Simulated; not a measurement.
## A series of single points on CdS

System: CdS (F-43m, 2 atoms in the cell).
Method: Kohn-Sham DFT of a periodic cell, PBE, all-electron LAPW, scalar-relativistic, no spin polarisation.

The 5 runs differ only in the geometry, by a strain of the cell at fixed fractional positions. Against run 3, the strain is εzz = η. The structure derives from an entry of the Crystallography Open Database.

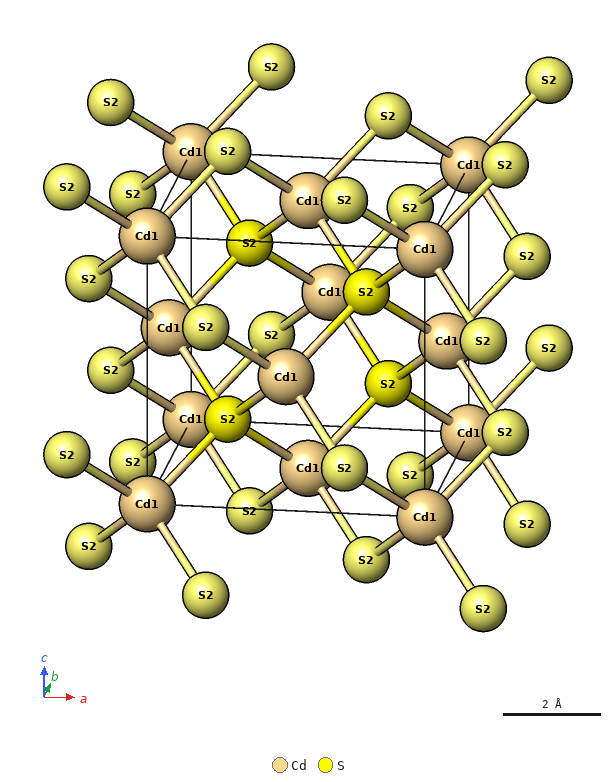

Figure 1. The structure of run 3 (ball-and-stick view of the cell 4 times as large as that of the calculation, set on its symmetry axes, seen at an oblique angle; neighbours outside the cell are drawn fainter; atoms are numbered from 1 in the order of the input).

## Input of run 3
```yaml
crystal:
  lattice:
    - [0.0, 2.9165, 2.9165]
    - [2.9165, 0.0, 2.9165]
    - [2.9165, 2.9165, 0.0]
  atoms:
    - { symbol: Cd, position: [0.0, 0.0, 0.0] }
    - { symbol: S, position: [0.75, 0.75, 0.75] }
kpoints:
  mp_grid: { grid: [8, 8, 8] }
scf:
  occupations: { method: fermi_dirac, width: 0.05 }
hamiltonian:
  xc: pbe
  pseudopotentials: { kind: all_electron, lapw: { basis_error: 0.001 } }
output:
  forces: true
  stress: true
  eigenvalues: true
```

Command:
```bash
dft run input.yaml --threads 1 --pin off --max-ram 3072MiB --backend cpu --events-out ev --progress --plain --runs-dir out
```

Lattice vectors (Å) and fractional positions of run 3:
```
   0.000000    2.916500    2.916500
   2.916500    0.000000    2.916500
   2.916500    2.916500    0.000000
Cd  0.000000  0.000000  0.000000
S   0.750000  0.750000  0.750000
```

Run 2 differs from it as follows:
```diff
-    - [0.0, 2.9165, 2.9165]
-    - [2.9165, 0.0, 2.9165]
+    - [0.0, 2.9165, 2.85817]
+    - [2.9165, 0.0, 2.85817]
```

## Results, with one run withheld

```csv
run,strain parameter η (%),"free energy per atom, from the lowest run given (meV)",pressure (GPa),gap on the mesh (eV)
1,−4.0000,36.17,5.78,1.15
2,−2.0000,?,?,?
3,0.0000,8.51,2.88,1.15
4,2.0000,1.95,1.62,1.08
5,4.0000,0.00,0.46,1.02
```

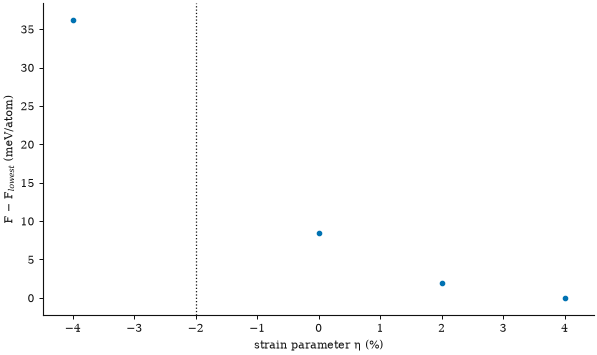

Figure 2. Free energy per atom of the runs given; the dotted line marks run 2.

Fit the runs given and predict run 2.

A quadratic polynomial in the coordinate, fitted to the 4 runs given, misses them by at most 0.05 meV per atom. With x = η − 0.5000, it reads F = 6.4388 − 3.9216 x + 0.59642 x² (meV per atom). At run 2 it gives 19.97 meV per atom, and the run itself gives 19.86. The fit has its minimum at η = 3.7876 %. The gap on the mesh goes, without turning, from 1.15 eV in run 1 to 1.02 eV in run 5; run 2 has 1.15 eV. These are gaps of this functional on this mesh, which can miss the band edges; they aren't the measured gap.

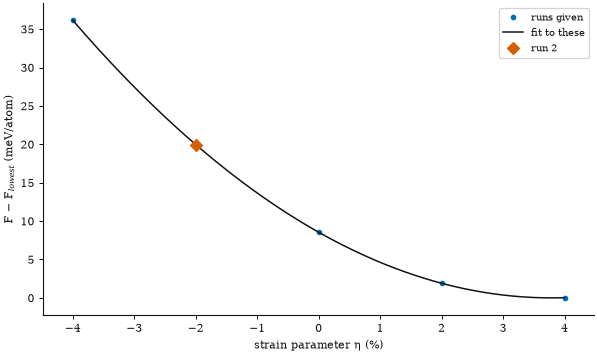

Figure 3. The fit and the withheld run.

## Output, shortened to warnings, some set-up lines, iterations and results (run 2)
```
Basis set: ecut = 250.22899099588338 eV, 427 PW (Γ), exchange–correlation at level 2
Symmetry: 8 space group operations
k-points: 59 of 512 (time reversal used)
Initial density: superposition of atomic densities (chi_scale 0.1, normalization cell, long waves kept (reshape's long-wave potential 0.00 eV rms))
[...]
SCF iter   1: F=—  HF=-163099.928077 eV  |F-HF|=—  |Δ(HF+E_count)|=         —  Δρ=3.85e-2  dr2=1.45e0  ethr=4.26e-3  ⟨swp⟩=2.0  Hψ=8513  notcnv=0
SCF iter   2: F=—  HF=-163099.437977 eV  |F-HF|=—  |Δ(HF+E_count)|=   4.90e-1  Δρ=1.14e-2  dr2=4.96e-2  ethr=1.46e-4  ⟨swp⟩=2.0  Hψ=6550  notcnv=0
SCF iter   3: F=—  HF=-163099.385071 eV  |F-HF|=—  |Δ(HF+E_count)|=   5.29e-2  Δρ=5.43e-3  dr2=1.23e-2  ethr=1.46e-4  ⟨swp⟩=3.0  Hψ=3819  notcnv=0
SCF iter   4: F=—  HF=-163099.385123 eV  |F-HF|=—  |Δ(HF+E_count)|=         —  Δρ=1.35e-3  dr2=7.84e-4  ethr=3.62e-5  ⟨swp⟩=2.0  Hψ=3501  notcnv=0
SCF iter   5: F=—  HF=-163099.384795 eV  |F-HF|=—  |Δ(HF+E_count)|=   3.28e-4  Δρ=2.02e-4  dr2=1.43e-5  ethr=2.31e-6  ⟨swp⟩=2.0  Hψ=3419  notcnv=0
SCF iter   6: F=—  HF=-163099.384815 eV  |F-HF|=—  |Δ(HF+E_count)|=   1.98e-5  Δρ=3.50e-5  dr2=4.50e-7  ethr=4.20e-8  ⟨swp⟩=3.0  Hψ=3618  notcnv=0
SCF iter   7: F=-163099.384816 eV  HF=-163099.384816 eV  |F-HF|=7.74e-9  |Δ(HF+E_count)|=   1.29e-6  Δρ=3.81e-6  dr2=5.47e-9  ethr=1.32e-9  ⟨swp⟩=3.0  Hψ=3756  notcnv=0
SCF 1 converged in 7 iterations: F = -163099.384816 eV  dr2 = 5.47e-9
SCF converged after 7 iterations
Free energy (F): -163099.384816 eV
Harris-Foulkes:  -163099.384816 eV  (|F-HF|=7.74e-9)
Internal energy: -163099.384816 eV  (E = F + TS)
E sigma→0 (E₀):  -163099.384816 eV
Entropy (-TS):   -0.000000 eV (-0.000 meV/atom)
Fermi energy:    8.689004 eV
--- Per-component energies (eV) ---
  E_band       = -1718.693303
  E_kinetic    = 170390.661459
  E_xc         = -4908.581302
  E_electrostatic = -328581.464974  (all electrons and nuclei)
  E_smearing   = -0.000000  (= −TS)
  E_closure    = 0.000000  (closes the sum)
  E_atoms      = -163093.279048  (free atoms, spherical and without spin; not in F)
  Σ components = -163099.384816   (vs F -163099.384816, Δ=0.00e0)
  Basis errors (estimates in eV, not in F): energy 4.5e-4 per atom: plane waves 4.1e-4 (2.4e-4 summed), levels above the bands 4.5e-69, relativity 5.5e-8, radial functions 3.7e-5, core shells 2.6e-7; eigenvalues (radial functions only) 1.0e-6; not estimated: angular momenta, meshes, grids; target …
--- Forces (eV/Å), atoms counted from 1 ---
  atom   1  Cd     0.00000000     0.00000000     0.00000000
  atom   2  S     -0.00000000     0.00000000     0.00000000
  max |Σ_I F_I| component: 2.78e-17 eV/Å
--- Stress (GPa, compression-positive) ---
        4.173974       0.000000      -0.000000
        0.000000       4.173974       0.000000
       -0.000000       0.000000       4.458410
  P = ⅓ Tr σ = 4.2688 GPa (42.688 kbar)
```

Cost: 5 timed runs behind this (PBE single point; inputs of 2 atoms) took 11 to 20 s of wall time each (median 19 s), on one thread of Arm Neoverse V1. The hosts were shared with other jobs. The program was a development build.
